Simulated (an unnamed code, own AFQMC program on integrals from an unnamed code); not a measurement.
# WNH2+ (septet): quantum Monte Carlo beside coupled cluster, def2-SVP

Aim: compute WNH2+ (septet) with auxiliary-field quantum Monte Carlo on the same integrals as coupled cluster, and set the energies side by side.

Computed with the unnamed code, Gaussian basis, and an in-house AFQMC program on its integrals; all values are calculated. Level: def2-SVP, frozen cores.

Plan: PBE (unrestricted); r2SCAN (unrestricted); PBE0 (unrestricted); B3LYP (unrestricted); wB97M-V (unrestricted); CCSD(T) on UHF; B2PLYP (unrestricted); CCSDT(Q) on UHF; CCSD(T) on UHF; CCSD(T) on UHF; PBE (unrestricted); r2SCAN (unrestricted); PBE0 (unrestricted); B3LYP (unrestricted); wB97M-V (unrestricted); B2PLYP (unrestricted); Phaseless AFQMC, CISD trial on UHF; Free-projection AFQMC, CISD trial on UHF.

1 further run of the same task is left out (it didn't finish).

### 1 The geometry

The geometry is a PBE0/def2-TZVP stationary point (not a proven minimum). No spin-orbit coupling is included. Elements past krypton take def2 core potentials.

4 atoms, charge 1, spin multiplicity 7.

Atoms are counted from 1 here; the program's logs count them from 0.

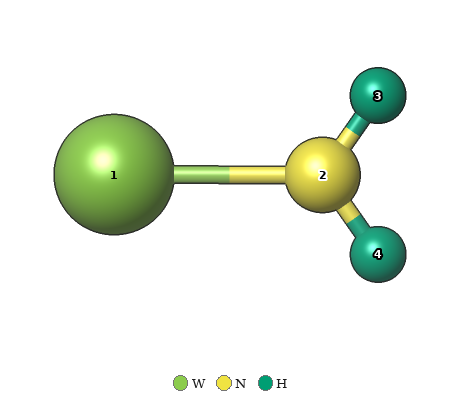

The structure; tungsten green, nitrogen yellow, hydrogen teal; atoms are numbered from 1 in the order of the file.

### 2 PBE (unrestricted)

in.yaml reads:

```yaml
crystal:
  periodic: [false, false, false]
  atoms:
    - {symbol: W, position_ang: [0.000000, 0.000000, 0.181746]}
    - {symbol: N, position_ang: [0.000000, 0.000000, -2.011657]}
    - {symbol: H, position_ang: [0.000000, 0.839054, -2.597158]}
    - {symbol: H, position_ang: [0.000000, -0.839054, -2.597158]}
basis:
  gaussian: {orbitals: def2-SVP}
total_charge: 1
magnetization: {spin_polarized: true, initial_magnetization: 6}
hamiltonian: {xc: {name: PBE}}
output: {orbitals: {seedname: orbitals}}
```

On the command line:

```console
> dft run in.yaml --threads 1 --pin off --events-out ev --progress --plain --max-ram 8192MiB --backend cpu
```

What it wrote:

```text
Functional definition: PBE
  name "PBE"
  cite "Perdew, Burke & Ernzerhof, Phys. Rev. Lett. 77, 3865 (1996) doi:10.1103/PhysRevLett.77.3865"
  parent pbe
  parameter kappa = 0.804
  parameter beta = 0.06672455060314922
  exchange = pbe_x(kappa = kappa, mu = beta*pi^2/3)
  correlation = pbe_c(beta = beta)
595 factors; their error is unknown
mean field evaluation 1: about -3323.9957 eV, gradient 4.5e1 eV
mean field evaluation 2: about -3304.8100 eV, gradient 7.5e1 eV
mean field evaluation 4: about -3333.8067 eV, gradient 5.6e0 eV
mean field evaluation 8: about -3334.0089 eV, gradient 1.3e-2 eV
mean field evaluation 16: about -3333.9728 eV, gradient 1.5e-5 eV
mean field -3333.97279007 eV, -122.5212401871 hartree, gradient 1.5e-5 eV, S^2 12.003962; 0 other end points of the search recorded, 0 dependent functions left out
reference -3333.97283461 eV, -122.5212418239 hartree; 14, 8 occupied and 42, 48 virtual orbitals, 595 factors
Total energy: -3333.97283461 eV, -122.5212418239 hartree
```

Wall time 1.3 s (1 thread of AMD EPYC 7R13 (Zen 3), shared host); peak memory 1.6 GiB.

From the report: ⟨S²⟩ of the determinant 12.004 (pure septet: 12.00).

### 3 r2SCAN (unrestricted)

Changes to in.yaml since step 2:

```diff
@@ -11,3 +11,2 @@
 magnetization: {spin_polarized: true, initial_magnetization: 6}
-hamiltonian: {xc: {name: PBE}}
-output: {orbitals: {seedname: orbitals}}
+hamiltonian: {xc: {name: r2SCAN}}
```

The command is unchanged.

What it wrote:

```text
Functional definition: r2SCAN
  name "r2SCAN"
  cite "Furness, Kaplan, Ning, Perdew & Sun, J. Phys. Chem. Lett. 11, 8208 (2020) doi:10.1021/acs.jpclett.0c02405"
  cite "Furness, Kaplan, Ning, Perdew & Sun, J. Phys. Chem. Lett. 11, 9248 (2020) doi:10.1021/acs.jpclett.0c03077"
  parent r2scan
  parameter k0 = 0.174
  parameter k1 = 0.065
  parameter a1 = 4.9479
  exchange = r2scan_x(k0 = k0, k1 = k1, a1 = a1)
  correlation = r2scan_c
595 factors; their error is unknown
mean field evaluation 1: about -3327.6059 eV, gradient 4.1e1 eV
mean field evaluation 2: about -3321.6551 eV, gradient 5.4e1 eV
mean field evaluation 4: about -3335.5111 eV, gradient 2.5e0 eV
mean field evaluation 8: about -3335.5575 eV, gradient 1.2e-2 eV
mean field evaluation 16: about -3335.5213 eV, gradient 3.1e-5 eV
mean field -3335.52131550 eV, -122.5781474472 hartree, gradient 3.1e-5 eV, S^2 12.006961; 0 other end points of the search recorded, 0 dependent functions left out
reference -3335.52133361 eV, -122.5781481127 hartree; 14, 8 occupied and 42, 48 virtual orbitals, 595 factors
Total energy: -3335.52133361 eV, -122.5781481127 hartree
```

It took 2.6 s on 1 thread of AMD EPYC 7R13 (Zen 3), shared host; peak memory 1.6 GiB.

From the report: ⟨S²⟩ of the determinant 12.007 (pure septet: 12.00).

### 4 PBE0 (unrestricted)

Changes to in.yaml since step 3:

```diff
@@ -11,2 +11,3 @@
 magnetization: {spin_polarized: true, initial_magnetization: 6}
-hamiltonian: {xc: {name: r2SCAN}}
+hamiltonian: {xc: {name: PBE0}}
+output: {orbitals: {seedname: orbitals}}
```

Launched as before.

What it wrote:

```text
Functional definition: PBE0
  name "PBE0"
  cite "Adamo & Barone, J. Chem. Phys. 110, 6158 (1999) doi:10.1063/1.478522"
  cite "Perdew, Burke & Ernzerhof, Phys. Rev. Lett. 77, 3865 (1996) doi:10.1103/PhysRevLett.77.3865"
  parent pbe
  parameter a = 0.25
  parameter kappa = 0.804
  parameter beta = 0.06672455060314922
  exchange = (1 - a)*pbe_x(kappa = kappa, mu = beta*pi^2/3) + a*exact_x
  correlation = pbe_c(beta = beta)
567 factors; integrals over basis functions are off by at most 8.6e-4 eV
mean field evaluation 1: about -3327.4958 eV, gradient 3.6e1 eV
mean field evaluation 2: about -3326.1038 eV, gradient 4.0e1 eV
mean field evaluation 4: about -3333.1500 eV, gradient 1.1e0 eV
mean field evaluation 8: about -3333.2462 eV, gradient 6.1e-2 eV
mean field evaluation 16: about -3333.2463 eV, gradient 2.9e-4 eV
mean field -3333.24629712 eV, -122.4945420637 hartree, gradient 7.8e-5 eV, S^2 12.004696; 0 other end points of the search recorded, 0 dependent functions left out
reference -3333.24633064 eV, -122.4945432955 hartree; 14, 8 occupied and 42, 48 virtual orbitals, 567 factors
Total energy: -3333.24633064 eV, -122.4945432955 hartree
```

It took 1.8 s on 1 thread of AMD EPYC 7R13 (Zen 3), shared host; peak memory 1.6 GiB.

From the report: ⟨S²⟩ of the determinant 12.005 (pure septet: 12.00).

### 5 B3LYP (unrestricted)

Changes to in.yaml since step 4:

```diff
@@ -11,3 +11,2 @@
 magnetization: {spin_polarized: true, initial_magnetization: 6}
-hamiltonian: {xc: {name: PBE0}}
-output: {orbitals: {seedname: orbitals}}
+hamiltonian: {xc: {name: B3LYP}}
```

Same command.

What it wrote, cut to the lines that bear on the results:

```text
Functional definition: B3LYP
  name "B3LYP"
  cite "Stephens, Devlin, Chabalowski & Frisch, J. Phys. Chem. 98, 11623 (1994) doi:10.1021/j100096a001"
  cite "Becke, Phys. Rev. A 38, 3098 (1988) doi:10.1103/PhysRevA.38.3098"
  cite "Lee, Yang & Parr, Phys. Rev. B 37, 785 (1988) doi:10.1103/PhysRevB.37.785"
  cite "Vosko, Wilk & Nusair, Can. J. Phys. 58, 1200 (1980) doi:10.1139/p80-159"
[...]
567 factors; integrals over basis functions are off by at most 8.6e-4 eV
[...]
mean field -3335.52959434 eV, -122.5784516889 hartree, gradient 7.8e-5 eV, S^2 12.003199; 1 other end points of the search recorded, 0 dependent functions left out
reference -3335.52979425 eV, -122.5784590354 hartree; 14, 8 occupied and 42, 48 virtual orbitals, 567 factors
Total energy: -3335.52979425 eV, -122.5784590354 hartree
```

It took 1.8 s on 1 thread of AMD EPYC 7R13 (Zen 3), shared host; peak memory 1.6 GiB.

From the report: ⟨S²⟩ of the determinant 12.003 (pure septet: 12.00).

### 6 wB97M-V (unrestricted)

Changes to in.yaml since step 5:

```diff
@@ -11,2 +11,3 @@
 magnetization: {spin_polarized: true, initial_magnetization: 6}
-hamiltonian: {xc: {name: B3LYP}}
+hamiltonian: {xc: {name: wB97M-V}}
+output: {orbitals: {seedname: orbitals}}
```

Launched as before.

What it wrote, cut to the lines that bear on the results:

```text
Functional definition: wB97M-V
  name "wB97M-V"
  cite "Mardirossian & Head-Gordon, J. Chem. Phys. 144, 214110 (2016) doi:10.1063/1.4952647"
  cite "Becke, J. Chem. Phys. 107, 8554 (1997) doi:10.1063/1.475007"
  cite "Vydrov & Van Voorhis, J. Chem. Phys. 133, 244103 (2010) doi:10.1063/1.3521275"
  # Of w^i u^j: cxij and so on, Table III.
[...]
  gx(w, u) = 1 - cx + cx01*u + cx10*w
  gss(w, u) = css00 + css04*u^4 + css10*w + css20*w^2 + css43*w^4*u^3
  gos(w, u) = cos00 + cos10*w + (cos20 + cos21*u)*w^2 + (cos60 + cos61*u)*w^6
[...]
      + integral(e_c_pw_mod_opposite_spin*gos(b97_w_opposite, b97_u_opposite)) + vv10(b, c)
567 factors; integrals over basis functions are off by at most 8.6e-4 eV
146 factors; integrals over basis functions are off by at most 7.3e-4 eV
[...]
mean field -3331.81955647 eV, -122.4421103120 hartree, gradient 6.8e-5 eV, S^2 12.004242; 1 other end points of the search recorded, 0 dependent functions left out
reference -3331.81960000 eV, -122.4421119117 hartree; 14, 8 occupied and 42, 48 virtual orbitals, 567 factors
Total energy: -3331.81960000 eV, -122.4421119117 hartree
```

Run time: 8 s. Hardware: 1 thread of AMD EPYC 7R13 (Zen 3), shared host; peak memory 1.6 GiB.

From the report: ⟨S²⟩ of the determinant 12.004 (pure septet: 12.00).

### 7 CCSD(T) on UHF

Changes to in.yaml since step 6:

```diff
@@ -11,3 +11,2 @@
 magnetization: {spin_polarized: true, initial_magnetization: 6}
-hamiltonian: {xc: {name: wB97M-V}}
-output: {orbitals: {seedname: orbitals}}
+correlation: {method: ccsd_t, electrons: outside_noble_gas, hamiltonian_folder: ham}
```

On the command line:

```console
> dft run in.yaml --threads 1 --pin off --events-out ev --progress --plain --max-ram 24576MiB --backend cuda --devices 0, --max-vram 18GiB
```

What it wrote, cut to the lines that bear on the results:

```text
Functional definition: HF
  name "HF"
  cite "Fock, Z. Phys. 61, 126 (1930) doi:10.1007/BF01340294"
  parent pbe
[...]
567 factors; integrals over basis functions are off by at most 8.6e-4 eV
[...]
mean field -3311.28737740 eV, -121.6875666481 hartree, gradient 1.7e-6 eV, S^2 12.011204; 5 other end points of the search recorded, 0 dependent functions left out
determinant -3311.28737740 eV, -121.6875666481 hartree, with singles and doubles -3317.12339893 eV, -121.9020364838 hartree
determinant -3309.85881508 eV, -121.6350679512 hartree, with singles and doubles -3315.54976165 eV, -121.8442063803 hartree
determinant -3309.65177312 eV, -121.6274592996 hartree, with singles and doubles -3315.29393294 eV, -121.8348048486 hartree
determinant -3309.42393724 eV, -121.6190864855 hartree, with singles and doubles -3315.09602800 eV, -121.8275319763 hartree
5 core orbitals not correlated: weight in the atoms' cores, before any rotation towards them, 0.998 or more for the frozen orbitals, at most 0.001 for the correlated occupied ones
reference -3311.28737740 eV, -121.6875666481 hartree; 9, 3 occupied and 42, 48 virtual orbitals, 567 factors
second order -5.14871612 eV of doubles, -0.00000000 eV of singles
cycle   1  -5.83651676 eV  change   -5.0e-4 eV  update   1.0e-3
[...]
cycle   7  -5.83682908 eV  change    2.5e-6 eV  update   7.6e-6
perturbative correction -0.10825678 eV, -0.0039783634 hartree
Total energy: -3317.23246326 eV, -121.9060445238 hartree
```

Run time: 17 s. Hardware: 1 × NVIDIA H100 80GB HBM3 with 1 thread of AMD EPYC 7R13 (Zen 3), shared host; peak host memory 1.6 GiB.

From the report: ⟨S²⟩ of the determinant 12.011 (pure septet: 12.00); correlation -5.9451 eV; T1 0.013; largest double amplitude 0.04.

This run also writes the integrals to the folder ham.

### 8 B2PLYP (unrestricted)

Changes to in.yaml since step 7:

```diff
@@ -11,2 +11,3 @@
 magnetization: {spin_polarized: true, initial_magnetization: 6}
-correlation: {method: ccsd_t, electrons: outside_noble_gas, hamiltonian_folder: ham}
+hamiltonian: {xc: {name: B2PLYP}}
+correlation: {electrons: outside_noble_gas}
```

On the command line:

```console
> dft run in.yaml --threads 1 --pin off --events-out ev --progress --plain --max-ram 8192MiB --backend cpu
```

What it wrote, cut to the lines that bear on the results:

```text
Functional definition: B2PLYP
  name "B2PLYP"
  cite "Grimme, J. Chem. Phys. 124, 034108 (2006) doi:10.1063/1.2148954"
  cite "Becke, Phys. Rev. A 38, 3098 (1988) doi:10.1103/PhysRevA.38.3098"
  cite "Lee, Yang & Parr, Phys. Rev. B 37, 785 (1988) doi:10.1103/PhysRevB.37.785"
[...]
567 factors; integrals over basis functions are off by at most 8.6e-4 eV
[...]
mean field -3326.24989709 eV, -122.2374291049 hartree, gradient 4.1e-6 eV, S^2 12.005284; 2 other end points of the search recorded, 0 dependent functions left out
5 core orbitals not correlated: weight in the atoms' cores, before any rotation towards them, 0.999 or more for the frozen orbitals, at most 0.000 for the correlated occupied ones
reference -3326.25002263 eV, -122.2374337184 hartree; 9, 3 occupied and 42, 48 virtual orbitals, 567 factors
second order -6.27826447 eV of doubles, -0.00000000 eV of singles
Total energy: -3327.94515404 eV, -122.2997286486 hartree
```

Wall time 2.2 s (1 thread of AMD EPYC 7R13 (Zen 3), shared host); peak memory 1.6 GiB.

From the report: ⟨S²⟩ of the determinant 12.005 (pure septet: 12.00).

### 9 CCSDT(Q) on UHF

Changes to in.yaml since step 8:

```diff
@@ -11,3 +11,2 @@
 magnetization: {spin_polarized: true, initial_magnetization: 6}
-hamiltonian: {xc: {name: B2PLYP}}
-correlation: {electrons: outside_noble_gas}
+correlation: {method: ccsdt_q, electrons: outside_noble_gas}
```

On the command line:

```console
> dft run in.yaml --threads 1 --pin off --events-out ev --progress --plain --max-ram 24576MiB --backend cuda --devices 0, --max-vram 18GiB
```

What it wrote, cut to the lines that bear on the results:

```text
Functional definition: HF
  name "HF"
  cite "Fock, Z. Phys. 61, 126 (1930) doi:10.1007/BF01340294"
  parent pbe
[...]
1064 factors; integrals over basis functions are off by at most 2.4e-7 eV
[...]
mean field -3311.28742292 eV, -121.6875683212 hartree, gradient 1.7e-6 eV, S^2 12.011204; 5 other end points of the search recorded, 0 dependent functions left out
determinant -3311.28742292 eV, -121.6875683212 hartree, with singles and doubles -3317.12342121 eV, -121.9020373024 hartree
determinant -3309.85886245 eV, -121.6350696920 hartree, with singles and doubles -3315.54978863 eV, -121.8442073719 hartree
determinant -3309.65182302 eV, -121.6274611336 hartree, with singles and doubles -3315.29396253 eV, -121.8348059362 hartree
determinant -3309.42398839 eV, -121.6190883652 hartree, with singles and doubles -3315.09605820 eV, -121.8275330859 hartree
5 core orbitals not correlated: weight in the atoms' cores, before any rotation towards them, 0.998 or more for the frozen orbitals, at most 0.001 for the correlated occupied ones
reference -3311.28742292 eV, -121.6875683212 hartree; 9, 3 occupied and 42, 48 virtual orbitals, 1064 factors
second order -5.14870843 eV of doubles, -0.00000000 eV of singles
cycle   1  -5.63828714 eV  change   -4.9e-1 eV  update   5.5e-2
[...]
cycle  20  -5.96080091 eV  change   -6.9e-7 eV  update   7.2e-7
perturbative correction -0.00700035 eV, -0.0002572580 hartree
Total energy: -3317.25522418 eV, -121.9068809723 hartree
```

It took 20 s on 1 × NVIDIA H100 80GB HBM3 with 1 thread of AMD EPYC 7R13 (Zen 3), shared host; peak host memory 1.6 GiB.

From the report: ⟨S²⟩ of the determinant 12.011 (pure septet: 12.00); correlation -5.9678 eV; T1 0.013; largest double amplitude 0.04.

### 10 CCSD(T) on UHF

Changes to in.yaml since step 9:

```diff
@@ -8,5 +8,5 @@
 basis:
-  gaussian: {orbitals: def2-SVP}
+  gaussian: {orbitals: def2-TZVPP}
 total_charge: 1
 magnetization: {spin_polarized: true, initial_magnetization: 6}
-correlation: {method: ccsdt_q, electrons: outside_noble_gas}
+correlation: {method: ccsd_t, electrons: outside_noble_gas}
```

Same command.

What it wrote, cut to the lines that bear on the results:

```text
Functional definition: HF
  name "HF"
  cite "Fock, Z. Phys. 61, 126 (1930) doi:10.1007/BF01340294"
  parent pbe
[...]
722 factors; integrals over basis functions are off by at most 8.6e-4 eV
[...]
mean field -3313.34123987 eV, -121.7630447018 hartree, gradient 2.7e-6 eV, S^2 12.013116; 11 other end points of the search recorded, 0 dependent functions left out
determinant -3313.34123987 eV, -121.7630447018 hartree, with singles and doubles -3320.79070842 eV, -122.0368076215 hartree
determinant -3312.07579019 eV, -121.7165402838 hartree, with singles and doubles -3319.36254627 eV, -121.9843236305 hartree
determinant -3311.87572906 eV, -121.7091881729 hartree, with singles and doubles -3319.11953293 eV, -121.9753930552 hartree
determinant -3311.65769681 eV, -121.7011756355 hartree, with singles and doubles -3318.94336231 eV, -121.9689189043 hartree
determinant -3311.65737054 eV, -121.7011636452 hartree, with singles and doubles -3318.94239254 eV, -121.9688832659 hartree
determinant -3311.10525107 eV, -121.6808736292 hartree, with singles and doubles -3318.51289036 eV, -121.9530993517 hartree
5 core orbitals not correlated: weight in the atoms' cores, before any rotation towards them, 0.998 or more for the frozen orbitals, at most 0.001 for the correlated occupied ones
reference -3313.34123987 eV, -121.7630447018 hartree; 9, 3 occupied and 101, 107 virtual orbitals, 722 factors
second order -6.72737374 eV of doubles, -0.00000000 eV of singles
cycle   1  -7.37199109 eV  change   -6.3e-1 eV  update   1.7e-2
[...]
cycle  10  -7.38952121 eV  change   7.4e-10 eV  update   1.1e-5
perturbative correction -0.21734583 eV, -0.0079873121 hartree
Total energy: -3320.94810691 eV, -122.0425919096 hartree
```

It took 17 s on 1 × NVIDIA H100 80GB HBM3 with 1 thread of AMD EPYC 7R13 (Zen 3), shared host; peak host memory 1.6 GiB.

From the report: ⟨S²⟩ of the determinant 12.013 (pure septet: 12.00); correlation -7.6069 eV; T1 0.014; largest double amplitude 0.03.

### 11 CCSD(T) on UHF

Changes to in.yaml since step 10:

```diff
@@ -8,3 +8,3 @@
 basis:
-  gaussian: {orbitals: def2-TZVPP}
+  gaussian: {orbitals: "def2-QZVPP.json"}
 total_charge: 1
```

The command is unchanged.

What it wrote, cut to the lines that bear on the results:

```text
Functional definition: HF
  name "HF"
  cite "Fock, Z. Phys. 61, 126 (1930) doi:10.1007/BF01340294"
  parent pbe
[...]
1200 factors; integrals over basis functions are off by at most 8.7e-4 eV
[...]
mean field -3313.43546550 eV, -121.7665074297 hartree, gradient 2.0e-6 eV, S^2 12.013285; 9 other end points of the search recorded, 0 dependent functions left out
determinant -3313.43546550 eV, -121.7665074297 hartree, with singles and doubles -3321.36862377 eV, -122.0580456190 hartree
determinant -3312.18773163 eV, -121.7206540560 hartree, with singles and doubles -3319.95732695 eV, -122.0061814175 hartree
determinant -3311.98745648 eV, -121.7132940800 hartree, with singles and doubles -3319.71342045 eV, -121.9972180189 hartree
determinant -3311.76919678 eV, -121.7052731839 hartree, with singles and doubles -3319.54084555 eV, -121.9908760084 hartree
determinant -3311.76886326 eV, -121.7052609274 hartree, with singles and doubles -3319.53968415 eV, -121.9908333277 hartree
determinant -3311.20452287 eV, -121.6845218006 hartree, with singles and doubles -3319.09672344 eV, -121.9745548220 hartree
5 core orbitals not correlated: weight in the atoms' cores, before any rotation towards them, 0.998 or more for the frozen orbitals, at most 0.001 for the correlated occupied ones
reference -3313.43546550 eV, -121.7665074297 hartree; 9, 3 occupied and 184, 190 virtual orbitals, 1200 factors
second order -7.19813826 eV of doubles, -0.00000000 eV of singles
cycle   1  -7.77315628 eV  change   -8.4e-1 eV  update   1.9e-2
[...]
cycle  10  -7.79643161 eV  change   -2.2e-6 eV  update   1.2e-5
perturbative correction -0.25003864 eV, -0.0091887505 hartree
Total energy: -3321.48193575 eV, -122.0622097574 hartree
```

It took 16 s on 1 × NVIDIA H100 80GB HBM3 with 1 thread of AMD EPYC 7R13 (Zen 3), shared host; peak host memory 1.6 GiB.

From the report: ⟨S²⟩ of the determinant 12.013 (pure septet: 12.00); correlation -8.0465 eV; T1 0.014; largest double amplitude 0.02.

### 12 PBE (unrestricted)

Changes to in.yaml since step 11:

```diff
@@ -8,5 +8,6 @@
 basis:
-  gaussian: {orbitals: "def2-QZVPP.json"}
+  gaussian: {orbitals: def2-TZVP}
 total_charge: 1
 magnetization: {spin_polarized: true, initial_magnetization: 6}
-correlation: {method: ccsd_t, electrons: outside_noble_gas}
+hamiltonian: {xc: {name: PBE}}
+output: {orbitals: {seedname: orbitals}}
```

On the command line:

```console
> dft run in.yaml --threads 1 --pin off --events-out ev --progress --plain --max-ram 8192MiB --backend cpu
```

What it wrote:

```text
Functional definition: PBE
  name "PBE"
  cite "Perdew, Burke & Ernzerhof, Phys. Rev. Lett. 77, 3865 (1996) doi:10.1103/PhysRevLett.77.3865"
  parent pbe
  parameter kappa = 0.804
  parameter beta = 0.06672455060314922
  exchange = pbe_x(kappa = kappa, mu = beta*pi^2/3)
  correlation = pbe_c(beta = beta)
567 factors; their error is unknown
mean field evaluation 1: about -3323.9812 eV, gradient 5.3e1 eV
mean field evaluation 2: about -3294.9179 eV, gradient 8.8e1 eV
mean field evaluation 4: about -3335.5956 eV, gradient 8.2e0 eV
mean field evaluation 8: about -3335.9422 eV, gradient 2.1e-1 eV
mean field evaluation 16: about -3334.2691 eV, gradient 5.6e0 eV
mean field -3335.94234358 eV, -122.5936199436 hartree, gradient 3.7e-5 eV, S^2 12.004495; 0 other end points of the search recorded, 0 dependent functions left out
reference -3335.94238725 eV, -122.5936215483 hartree; 14, 8 occupied and 69, 75 virtual orbitals, 567 factors
Total energy: -3335.94238725 eV, -122.5936215483 hartree
```

It took 1.7 s on 1 thread of AMD EPYC 7R13 (Zen 3), shared host; peak memory 1.6 GiB.

From the report: ⟨S²⟩ of the determinant 12.004 (pure septet: 12.00).

[end of part 1 of 2]
